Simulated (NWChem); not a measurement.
# C3H6O (propylene oxide) at M06-2X/def2-SVP

What is the vertical ionisation energy of C3H6O (propylene oxide) at M06-2X/def2-SVP? 

Program for the calculation: NWChem 7.3.0.

**What was measured.**

From NIST CCCBDB, for the gas: dipole moment 2.01 D.

The runs below are set against these values where they give the same quantity.

**1. The structure to begin with**

C3H6O: 10 atoms, total charge 0, spin state singlet. As SMILES, `CC1CO1`. The coordinates come from a PBE0-D4/def2-TZVP relaxation.

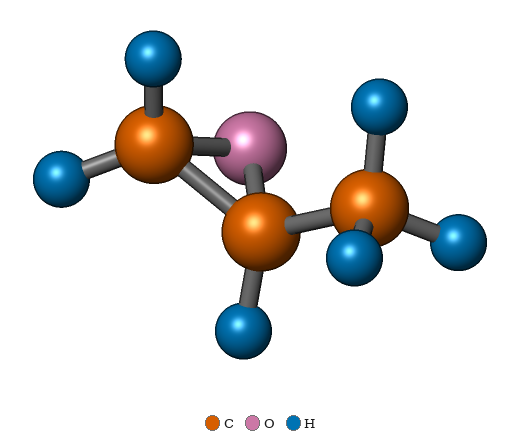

The structure, seen from a chosen angle (carbon orange, oxygen pink, hydrogen blue).

**2. A single-point energy at M06-2X/def2-SVP**

Contents of c3h6o.nw:

```
START c3h6o
TITLE "C3H6O"
memory stack 880 mb heap 220 mb global 1100 mb
GEOMETRY noautosym nocenter noautoz
  C        0.210800       0.403200      -1.162600
  C        0.448800      -0.233800       0.169000
  C       -0.546800      -0.202400       1.234900
  O       -0.330600      -1.380700       0.475800
  H       -0.858600       0.462700      -1.372600
  H        0.629100       1.412900      -1.185300
  H        0.685000      -0.176600      -1.958300
  H        1.492600      -0.328400       0.468200
  H       -1.496300       0.297800       1.056000
  H       -0.234000      -0.254600       2.274900
END
BASIS spherical bse
  * library def2-SVP
END
DFT
  xc m06-2x
  grid medium
  convergence energy 1e-08
  maxiter 100
  mulliken
  noprint "final vectors analysis"
END
TASK dft energy
```

Started as:

```bash
nwchem c3h6o.nw > c3h6o.out
```

The program printed:

```text
[...]
          Wavefunction type:  closed shell.
          No. of atoms     :    10
          No. of electrons :    32
[...]
          Charge           :     0
          Spin multiplicity:     1
[...]
          AO basis - number of functions:    86
[...]
              XC Information
              --------------
                       M06-2X Method XC Functional
                     Hartree-Fock (Exact) Exchange  0.540
                        M06-2X Exchange Functional  1.000
                      M06-2X Correlation Potential  1.000
[...]
 d= 0,ls=0.0,diis     1   -192.8125652168 -3.18D+02  1.03D-02  4.25D-01     1.4
[...]
 d= 0,ls=0.0,diis     8   -192.8701767322 -7.45D-09  1.74D-06  4.94D-08     9.9
         Total DFT energy =     -192.870176732209
      One electron energy =     -508.845494066706
           Coulomb energy =      217.582009268536
    Exchange-Corr. energy =      -26.998183105115
 Nuclear repulsion energy =      125.391491171077
[...]
      Total Density - Mulliken Population Analysis
     ---------------------------------------------
    Atom       Charge   Shell Charges
 -----------   ------   -------------------------------------------------------
    1 C    6     5.99   1.99  0.88  0.11  2.13  0.86  0.03
    2 C    6     6.06   1.99  0.90  0.28  2.07  0.75  0.07
    3 C    6     5.88   1.99  0.89  0.17  2.07  0.69  0.06
    4 O    8     8.36   1.99  1.10  0.77  2.80  1.68  0.02
    5 H    1     0.96   0.74  0.20  0.02
    6 H    1     0.95   0.74  0.19  0.02
    7 H    1     0.94   0.74  0.18  0.02
    8 H    1     0.95   0.76  0.17  0.02
    9 H    1     0.95   0.75  0.18  0.02
   10 H    1     0.95   0.75  0.17  0.02
[...]
```

Wall time 11 s (1 thread of Intel Xeon Platinum 8488C (Sapphire Rapids), shared host); peak memory 0.11 GiB.

**3. The doublet cation**

Contents of a.nw:

```
start a
title "C3H6O energy"
memory stack 880 mb heap 220 mb global 1100 mb
charge 1

geometry units angstroms noautosym nocenter noautoz
 C      0.210800     0.403200    -1.162600
 C      0.448800    -0.233800     0.169000
 C     -0.546800    -0.202400     1.234900
 O     -0.330600    -1.380700     0.475800
 H     -0.858600     0.462700    -1.372600
 H      0.629100     1.412900    -1.185300
 H      0.685000    -0.176600    -1.958300
 H      1.492600    -0.328400     0.468200
 H     -1.496300     0.297800     1.056000
 H     -0.234000    -0.254600     2.274900
end

basis spherical bse
 C library def2-SVP
 O library def2-SVP
 H library def2-SVP
end

dft
 xc m06-2x
 mult 2
 grid medium
 convergence energy 1e-08
 iterations 100
 mulliken
 print low
end

task dft energy
```

Started as:

```bash
nwchem a.nw > a.out
```

The program printed:

```text
[...]
 d= 0,ls=0.0,diis     1   -192.3326733913 -3.18D+02  8.10D-03  2.67D-01     2.0
[...]
 d= 0,ls=0.0,diis    21   -192.4887394889 -4.68D-09  2.01D-07  1.01D-09    39.6
[...]
         Total DFT energy =     -192.488739488924
      One electron energy =     -499.727978092470
           Coulomb energy =      208.473014040332
    Exchange-Corr. energy =      -26.625266607862
 Nuclear repulsion energy =      125.391491171077
[...]
      Total Density - Mulliken Population Analysis
     ---------------------------------------------
    Atom       Charge   Shell Charges
 -----------   ------   -------------------------------------------------------
    1 C    6     6.00   1.99  0.88  0.15  2.14  0.82  0.02
    2 C    6     6.12   1.99  0.94  0.31  2.06  0.76  0.07
    3 C    6     5.88   1.99  0.92  0.21  2.07  0.63  0.06
    4 O    8     7.94   1.99  1.17  0.72  2.69  1.34  0.02
    5 H    1     0.91   0.73  0.15  0.02
    6 H    1     0.85   0.71  0.11  0.02
    7 H    1     0.87   0.72  0.12  0.02
    8 H    1     0.81   0.71  0.08  0.02
    9 H    1     0.82   0.71  0.09  0.02
   10 H    1     0.81   0.71  0.08  0.02
[...]
      <S2> =      0.7542 (Exact =     0.7500)
[...]
```

Run time: 40 s. Hardware: 1 thread of Intel Xeon Platinum 8488C (Sapphire Rapids), shared host; peak memory 0.11 GiB.

**4. Summary of results**

Level: M06-2X/def2-SVP.

| quantity | value |
| --- | --- |
| singlet C3H6O: total energy | -192.87018 Eh |
| singlet C3H6O: dipole moment | 2.04 D |
| doublet cation: total energy | -192.48874 Eh |
| doublet cation: ⟨S²⟩ | 0.754 |
| vertical ionisation energy (to the doublet cation) | 10.379 eV |

What this shows: Removing an electron at fixed nuclei costs 10.38 eV (239 kcal/mol). Mulliken charges (singlet C3H6O) run from -0.36 on O4 to +0.12 on C3; they depend strongly on the basis. At M06-2X/def2-SVP: The measured dipole moment is 2.01 D (NIST CCCBDB); the computed value is 0.03 D (1.3 %) too high.
